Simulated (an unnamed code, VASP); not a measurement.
# CdSe (Cadmoselite): VASP beside the unnamed code, part 2 of 2

Wanted: the spread between two codes on one cell, functional and k mesh. The cell is taken from a series of VASP runs on this material, whose earlier steps may have relaxed, scaled or displaced it; both programs get it as it stands. Valence electrons are named where the data sets of a main pair hold unlike numbers.

VASP 6.6.1 and the unnamed code.

So far: Set-up; VASP: band structure, HSE06.

## 3. The unnamed code: band structure, HSE06

Level of this step: the unnamed code beside VASP: Kohn-Sham DFT, plane waves, HSE06 (unnamed code).

The unnamed code runs on its default PAW (the set named soft_2) files.

The same cell, functional, mesh and smearing now go to the unnamed code, which takes its cutoff from its data sets.

Contents of input.yaml:

```yaml
crystal:
  lattice:
    - [4.3360081494, 0.0, 0.0]
    - [-2.1680040747, 3.7550932084, 0.0]
    - [0.0, 0.0, 7.0960939201]
  atoms:
    - { symbol: Cd, position: [0.3333333333, 0.6666666667, 0.0009583298] }
    - { symbol: Cd, position: [0.6666666667, 0.3333333333, 0.5009583298] }
    - { symbol: Se, position: [0.3333333333, 0.6666666667, 0.3758316702] }
    - { symbol: Se, position: [0.6666666667, 0.3333333333, 0.8758316702] }
hamiltonian:
  xc: { exchange: pbe, correlation: pbe, exx: { coeff: 0.25, omega: 0.2 } }
  pseudopotentials: { kind: paw }
kpoints:
  mp_grid: { grid: [4, 4, 2] }
  band_path:
    path:
      - [0.0, 0.0, 0.0]
      - [0.4, 0.0, 0.0]
      - [0.4, 0.2, 0.0]
      - [0.2, 0.2, 0.0]
      - [0.0, 0.0, 0.1]
      - [0.0, 0.0, 0.5]
      - [0.4, 0.0, 0.5]
      - [0.4, 0.2, 0.5]
      - [0.2, 0.2, 0.5]
      - [0.5, 0.0, 0.4]
      - [0.33333, 0.33333, 0.0]
      - [0.33333, 0.33333, 0.5]
    npoints: 1
scf:
  occupations: { method: gaussian, width: 0.05 }
  n_extra_bands: 8
output:
  forces: true
  stress: true
  eigenvalues: true
```

Command:

```sh
dft run input.yaml --threads 4 --pin off --max-ram 9216MiB --backend cpu --events-out ev --progress --plain --runs-dir out
```

Numbers of over 12 decimals in the logs are rounded to 6 here.

The log of the run:

```text
Warning: output.stress: scf.convergence.dr2_threshold = 1e-7 eV (the SCF's general default) is looser than the 4e-10 eV advised for a printed stress (1e-10 eV for each atom of the cell: 4). What an SCF threshold leaves in a stress goes as its square root, and in the free energy as the threshold itself, and one threshold admits the most on a small cell: [figures from the program's tests cut] Set scf.convergence.dr2_threshold to 4e-10 eV or tighter. The threshold is an SCF's pass mark: one that does not reach it within its budget of iterations ends unconverged, or closes short of it on a stop that the run arms, and scf.convergence.dr2_threshold's page says what that costs each kind of run
Warning: output.stress: scf.exx.energy_threshold = 1e-6 eV is looser than the 4e-8 eV advised for a stress under a hybrid functional (1e-8 eV for each atom of the cell: 4). Every SCF of the exchange loop can meet its threshold on dr2 while the loop round them stops early: no threshold on dr2 bounds what that leaves in the stress. Set scf.exx.energy_threshold to 4e-8 eV or tighter. The threshold is the loop's pass mark: a loop that does not reach it within its budget of cycles ends unconverged, and scf.exx.energy_threshold's page has the law
scf.n_extra_bands = 8 over 36 filled bands (N_el = 72.0): the run solves 44 bands
Engine: dft, aarch64-unknown-linux-gnu
Pseudopotentials: kind: paw
Pseudopotential: Cd, paw, valence charge 20, recommended cutoff 420 eV (normal), Cd.paw
Pseudopotential: Se, paw, valence charge 16, recommended cutoff 420 eV (normal), Se.paw
Functional definition: unnamed
  parameter a_1 = 0.25
  parameter omega_1 = 0.2/angstrom
  exchange = pbe_x + (-a_1)*pbe_x_sr(omega_1) + a_1*exact_x_sr(omega_1)
  correlation = pbe_c
Crystal: 4 atoms, lattice volume = 115.539 Å³
Basis set: ecut = 420 eV, 2273 PW (Γ), exchange–correlation on 60×60×96 points (8 copies of the dense FFT grid, shifted against one another)
Bands: 44, of which v1, the nominal top of the filled ones, is band 36 counted from 1 (35 counted from 0)
Symmetry: 12 space group operations
Space group: P63mc (ITA 186), of the structure as read, at distance tolerance 4.9e-5 Å
k-points: 8 of 32
Non-local potential: Cd, projectors of the file, l = 0: 3, l = 1: 2, l = 2: 2, l = 3: 1
Non-local potential: Se, projectors of the file, l = 0: 2, l = 1: 2, l = 2: 3, l = 3: 1
PAW form: soft (Blöchl's): semilocal exchange-correlation on the pseudo side does not see the compensation charge
PAW frozen core: Cd, regenerated for the run's functional, and the local potential with it (the file was generated under x = pbe(κ = 0.804, μ = 0.219515), c = pbe(β = 0.066725))
PAW frozen core: Se, regenerated for the run's functional, and the local potential with it (the file was generated under x = pbe(κ = 0.804, μ = 0.219515), c = pbe(β = 0.066725))
PAW one-centre angular grid: Cd, 590 points (default); XC on 64 Gauss nodes
PAW one-centre angular grid: Se, 590 points (default); XC on 64 Gauss nodes
Initial density: superposition of atomic densities (neutral atoms: chi_scale 0, normalization atom), corrected by the library's trained network
Initial wavefunctions: pseudopotential atomic-orbital guess
Functional: x = pbe(κ = 0.804, μ = 0.219515), c = pbe(β = 0.066725), warm-up for x = pbe(κ = 0.804, μ = 0.219515) + 0.25 (exact − pbe) at short range (hse, ω = 0.2 Å⁻¹), c = pbe(β = 0.066725)
SCF iter   1: F=—  HF=-27449.520281 eV  |F-HF|=—  |Δ(HF+E_count)|=         —  Δρ=1.05e-3  dr2=1.41e-3  ethr=1.77e-3  ⟨swp⟩=7.9  Hψ=1445  notcnv=0
preconditioner: auto → none  [insulator: Δε(μ)=0.585 eV  Ē_g=12.007 eV  σ=0.050 eV  W_gap=1.00  n_scr=34 (ndim 8)  ℏωp=20.7 eV  f_vac=0.210  D(μ)=0.00/eV (n_scr^D=0)]
iter 2 solved again at ethr=5.96e-8 eV; its pass at ethr=1.96e-6 eV (dr2=4.29e-5 eV) is discarded
SCF iter   2: F=—  HF=-27449.520215 eV  |F-HF|=—  |Δ(HF+E_count)|=   6.63e-5  Δρ=2.20e-4  dr2=4.32e-5  ethr=5.96e-8  ⟨swp⟩=2.2  Hψ=1722  notcnv=0  defer=1
SCF iter   3: F=-27449.520316 eV  HF=-27449.520276 eV  |F-HF|=4.01e-5  |Δ(HF+E_count)|=   6.14e-5  Δρ=1.06e-4  dr2=8.34e-6  ethr=5.96e-8  ⟨swp⟩=3.0  Hψ=785  notcnv=0
SCF 1 stopped early in 3 iterations: F = -27449.520316 eV  dr2 = 8.34e-6
  greatest PAW one-centre occupation: 1.000 electrons in one spin orbital (limit 2), on the Cd atom at site 1 (counted from 0), in its partial waves of l = 0
Initial density: handed on by an earlier stage of this run
Initial wavefunctions: those handed on with the density
Functional: x = pbe(κ = 0.804, μ = 0.219515) + 0.25 (exact − pbe) at short range (hse, ω = 0.2 Å⁻¹), c = pbe(β = 0.066725)
Exchange kernel: α = 0.2500, screened, ω = 0.2000 Å⁻¹, Wigner–Seitz truncation, v(0) = 1109.7593 eV·Å³, q-mesh 4×4×2, nearest image of the exchange supercell L = 14.19 Å, pair-density grid 20×20×32, without the augmentation charges, whose exchange is taken in its separable form by FFT convolution over the k-point mesh (sized by the pseudopotential files, 27×27×48 at the most), smooth part of the exact exchange by density-matrix convolution
Frozen-core exchange: fock
SCF iter   1: F=—  HF=-27460.246328 eV  |F-HF|=—  |Δ(HF+E_count)|=         —  Δρ=6.18e-3  dr2=3.57e-2  ethr=1.16e-7  ⟨swp⟩=7.5  Hψ=1756  notcnv=0
preconditioner: auto → none  [insulator: Δε(μ)=1.517 eV  Ē_g=13.974 eV  σ=0.050 eV  W_gap=1.00  n_scr=34 (ndim 8)  ℏωp=20.7 eV  f_vac=0.210  D(μ)=0.00/eV (n_scr^D=0)]
SCF iter   2: F=—  HF=-27460.229102 eV  |F-HF|=—  |Δ(HF+E_count)|=   1.72e-2  Δρ=2.36e-3  dr2=3.84e-3  ethr=1.16e-7  ⟨swp⟩=4.1  Hψ=1252  notcnv=0
SCF iter   3: F=—  HF=-27460.246252 eV  |F-HF|=—  |Δ(HF+E_count)|=   1.71e-2  Δρ=1.56e-3  dr2=1.65e-3  ethr=1.16e-7  ⟨swp⟩=4.0  Hψ=1251  notcnv=0
SCF iter   4: F=—  HF=-27460.245984 eV  |F-HF|=—  |Δ(HF+E_count)|=   2.67e-4  Δρ=5.11e-4  dr2=2.01e-4  ethr=1.16e-7  ⟨swp⟩=4.0  Hψ=1011  notcnv=0
SCF iter   5: F=—  HF=-27460.245977 eV  |F-HF|=—  |Δ(HF+E_count)|=   7.04e-6  Δρ=1.46e-5  dr2=4.11e-5  ethr=1.16e-7  ⟨swp⟩=2.0  Hψ=640  notcnv=0
SCF iter   6: F=—  HF=-27460.246281 eV  |F-HF|=—  |Δ(HF+E_count)|=   3.04e-4  Δρ=1.42e-4  dr2=2.14e-5  ethr=2.95e-10  ⟨swp⟩=5.1  Hψ=1449  notcnv=0  defer=1
SCF iter   7: F=-27460.246275 eV  HF=-27460.246274 eV  |F-HF|=8.60e-7  |Δ(HF+E_count)|=   7.35e-6  Δρ=1.29e-5  dr2=1.08e-6  ethr=2.95e-10  ⟨swp⟩=4.5  Hψ=1112  notcnv=0
SCF 2 stopped early in 7 iterations: F = -27460.246275 eV  dr2 = 1.08e-6
  Residual-converged pass: ⟨swp⟩=2.0  Hψ=631  notcnv=0  max |occ|·‖R‖ = 5.3e-6 eV (tolerance 6.7e-6 eV)  dr2=1.08e-6  dr2_onsite=3.07e-8  max |Δocc| = 7.3e-115
  greatest PAW one-centre occupation: 1.001 electrons in one spin orbital (limit 2), on the Cd atom at site 0 (counted from 0), in its partial waves of l = 1
hybrid outer 1: dexx = +2.027e-2 eV, tail = 1.26e-4 eV
Exchange kernel: α = 0.2500, screened, ω = 0.2000 Å⁻¹, Wigner–Seitz truncation, v(0) = 1109.7593 eV·Å³, q-mesh 4×4×2, nearest image of the exchange supercell L = 14.19 Å, pair-density grid 20×20×32, without the augmentation charges, whose exchange is taken in its separable form by FFT convolution over the k-point mesh (sized by the pseudopotential files, 27×27×48 at the most), smooth part of the exact exchange by density-matrix convolution
Frozen-core exchange: fock
SCF iter   1: F=—  HF=-27460.246745 eV  |F-HF|=—  |Δ(HF+E_count)|=         —  Δρ=5.07e-5  dr2=1.09e-6  ethr=8.77e-7  ⟨swp⟩=4.0  Hψ=750  notcnv=0
preconditioner: auto → none  [insulator: Δε(μ)=1.566 eV  Ē_g=13.919 eV  σ=0.050 eV  W_gap=1.00  n_scr=34 (ndim 8)  ℏωp=20.7 eV  f_vac=0.213  D(μ)=0.00/eV (n_scr^D=0)]
SCF iter   2: F=—  HF=-27460.246746 eV  |F-HF|=—  |Δ(HF+E_count)|=   1.04e-6  Δρ=1.56e-5  dr2=1.44e-7  ethr=1.39e-9  ⟨swp⟩=4.0  Hψ=1132  notcnv=0
SCF iter   3: F=—  HF=-27460.246747 eV  |F-HF|=—  |Δ(HF+E_count)|=   5.06e-7  Δρ=7.35e-6  dr2=7.91e-8  ethr=9.23e-11  ⟨swp⟩=4.1  Hψ=1103  notcnv=0
SCF iter   4: F=—  HF=-27460.246747 eV  |F-HF|=—  |Δ(HF+E_count)|=   3.32e-8  Δρ=3.91e-6  dr2=1.04e-8  ethr=9.23e-11  ⟨swp⟩=4.0  Hψ=900  notcnv=0
SCF iter   5: F=-27460.246747 eV  HF=-27460.246747 eV  |F-HF|=7.82e-10  |Δ(HF+E_count)|=   1.05e-8  Δρ=8.36e-7  dr2=7.95e-10  ethr=1.41e-11  ⟨swp⟩=4.0  Hψ=924  notcnv=0
SCF 3 converged in 5 iterations: F = -27460.246747 eV  dr2 = 7.95e-10
  Residual-converged pass: ⟨swp⟩=2.0  Hψ=594  notcnv=0  max |occ|·‖R‖ = 4.5e-7 eV (tolerance 6.3e-7 eV)  dr2=7.95e-10  dr2_onsite=3.45e-10  max |Δocc| = 1.2e-115
  greatest PAW one-centre occupation: 1.001 electrons in one spin orbital (limit 2), on the Cd atom at site 1 (counted from 0), in its partial waves of l = 1
hybrid outer 2: dexx = +8.660e-7 eV, tail = 6.05e-8 eV, Δε = 2.77e-3 eV (about 9.51e-5 eV left of the loop's levels), ΔF = 1.21e-3 eV/Å (tail 5.90e-4)
NSCF: frozen V_eff on 12 k-points
hybrid SCF converged: 2 outer / 12 inner (+3 warm-up), last move |dexx| = 8.66e-7 eV, tail = 6.05e-8 eV
Stability not checked: this state was not tested for a lower state beside it, because the functional holds exact exchange (a hybrid, or Hartree-Fock), whose exchange loop this test does not read (fock_operator; see scf.lower_state_search)
Free energy (F): -27460.246747 eV
Frozen-core exchange: fock
Harris-Foulkes:  -27460.246747 eV  (|F-HF|=7.82e-10)
Internal energy: -27460.246747 eV  (E = F + TS)
E sigma→0 (E₀):  -27460.246747 eV
Fermi energy:    7.310703 eV
--- Per-component energies (eV) ---
  E_band       = -2012.957539
  E_kinetic    = 1247.421095
  E_local      = -12907.334664  (includes V_loc(G=0)·N_el)
  E_nonlocal   = -1123.986479
  E_hartree    = 6137.610893
  E_xc         = -448.449363
  E_vxc        = -507.063682  (∫ρ·V_xc dr)
  E_exx        = -314.307218  (= α·E_x^exact, valence–valence)
  E_paw        = -11797.513684  (= ΣΔE_a)
  E_vpaw       = -368.601834  (= ΣTr[D̂ρ^β])
  E_aug_tail   = -0.001212  (compensation charges beyond the density's cutoff)
  E_ewald      = -8250.339689
  E_core_change = -3.346427  (= ΣΔE_core)
  E_smearing   = -0.000000  (= −TS)
  E_closure    = 0.000000  (closes the sum)
  Σ components = -27460.246747   (vs F -27460.246747, Δ=0.00e0)
--- Forces (eV/Å), atoms counted from 1 ---
  atom   1  Cd     0.00000000     0.00000000     0.00216383
  atom   2  Cd     0.00000000    -0.00000000     0.00216383
  atom   3  Se     0.00000000     0.00000000    -0.00220279
  atom   4  Se    -0.00000000    -0.00000000    -0.00220279
  max |Σ_I F_I| component: 7.79e-5 eV/Å
--- Stress (GPa, compression-positive) ---
        0.381393       0.000000       0.000000
        0.000000       0.381393      -0.000000
        0.000000      -0.000000       0.016428
  P = ⅓ Tr σ = 0.2597 GPa (2.597 kbar)
--- Band table (eV; the first three rows and the last of 8) ---
  k-point 0: bands = [... 32 lower, 5.7464, 6.4714, 6.5269, 6.5269, 8.0934, 9.7160, 13.4439, 13.4439, ... 4 higher]
  k-point 1: bands = [... 32 lower, 6.1196, 6.1196, 6.1196, 6.1196, 9.8429, 9.8429, 13.3573, 13.3573, ... 4 higher]
  k-point 2: bands = [... 32 lower, 4.3824, 5.1381, 6.0020, 6.1342, 10.0113, 11.0057, 12.6611, 13.4415, ... 4 higher]
  k-point 7: bands = [... 32 lower, 4.4375, 4.4375, 5.2945, 5.2945, 11.1979, 11.1979, 13.0541, 13.0541, ... 4 higher]
```

The job ended after 53 s (4 threads of Arm Neoverse V1, shared host; peak memory 1.2 GiB).

## 4. Differences

Known differences besides the potentials themselves: exact exchange at q = 0 is treated differently, which shows on coarse meshes; VASP keeps PBE cores, the unnamed code makes them for the functional; the data sets hold 72 valence electrons in the unnamed code (on its default PAW (the set named soft_2) files) and 36 in VASP; the cutoff is 420 eV in the unnamed code and 400 eV in VASP; VASP takes a coarser grid for exact exchange (PRECFOCK = Fast). Total energies have different zeros and are not compared.

Both answers:

| quantity | unnamed code | VASP | difference |
| --- | --- | --- | --- |
| gap over the path points (eV) | 1.567 | 1.567 | 0.000 |

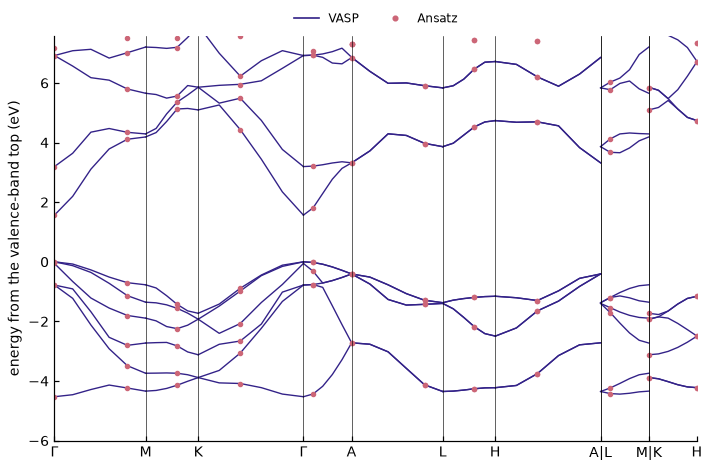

Bands from VASP (lines) and levels from the unnamed code (dots). Dots without a line are higher empty bands that the VASP plot leaves out.

Levels at points of the path, from each program's valence-band top (eV; 4 filled, then empty):

| k (reciprocal lattice) | unnamed code | VASP |
| --- | --- | --- |
| 0.000 0.000 0.000 | -0.78 -0.06 0.00 0.00 1.57 3.19 6.92 | -0.78 -0.06 0.00 0.00 1.57 3.19 6.92 |
| 0.400 0.000 0.000 | -2.80 -1.80 -1.14 -0.70 4.10 4.34 5.79 | -2.80 -1.80 -1.14 -0.70 4.11 4.34 5.80 |
| 0.400 0.200 0.000 | -2.82 -2.24 -1.56 -1.43 5.12 5.35 5.55 | -2.82 -2.24 -1.56 -1.43 5.13 5.36 5.56 |
| 0.200 0.200 0.000 | -2.66 -2.07 -0.98 -0.89 4.43 5.48 5.95 | -2.66 -2.07 -0.98 -0.89 4.43 5.49 5.96 |
| 0.000 0.000 0.100 | -0.76 -0.31 -0.02 -0.02 1.81 3.21 6.93 | -0.76 -0.31 -0.02 -0.02 1.81 3.21 6.93 |
| 0.000 0.000 0.500 | -0.41 -0.41 -0.41 -0.41 3.32 3.32 6.83 | -0.41 -0.41 -0.41 -0.41 3.32 3.32 6.86 |
| 0.400 0.000 0.500 | -1.43 -1.43 -1.29 -1.29 3.97 3.97 5.90 | -1.43 -1.43 -1.29 -1.29 3.98 3.98 5.91 |
| 0.400 0.200 0.500 | -2.18 -2.18 -1.20 -1.20 4.52 4.52 6.46 | -2.18 -2.18 -1.19 -1.19 4.53 4.53 6.47 |
| 0.200 0.200 0.500 | -1.65 -1.65 -1.30 -1.30 4.69 4.69 6.20 | -1.65 -1.65 -1.30 -1.30 4.70 4.70 6.20 |
| 0.500 0.000 0.400 | -1.70 -1.54 -1.20 -1.20 3.67 4.12 5.77 | -1.70 -1.54 -1.20 -1.20 3.67 4.12 5.77 |

Among the levels compared at these points, filled levels agree within 2 meV and empty ones within 25 meV.

## 5. Outcome

| Item | Value |
| --- | --- |
| largest difference of a filled level at the path points (band structure, HSE06) | 2.2 meV |

The largest difference of a filled level at the path points is 2.2 meV (band structure, HSE06), within the 80 meV picked in this series as the mark of a large difference. The data sets hold unlike numbers of valence electrons (72 in the unnamed code and 36 in VASP), so part of the differences comes from the potentials. Such differences can come from data sets, numerical settings and the points named under the comparisons, not from the functional's error against experiment.

[Lines on the potential files, build, host, timing and source positions are cut from VASP's logs without a mark.]

[Logs are printed without paths, hosts, clocks, repeated set-up lines and the standing remarks that a program may print on its own settings, such as how far it seeks lower states.]

[Hosts, paths, dates, database ids (printed as entryN), source tags and the programs' standing remarks are cut or masked in the printed files.]
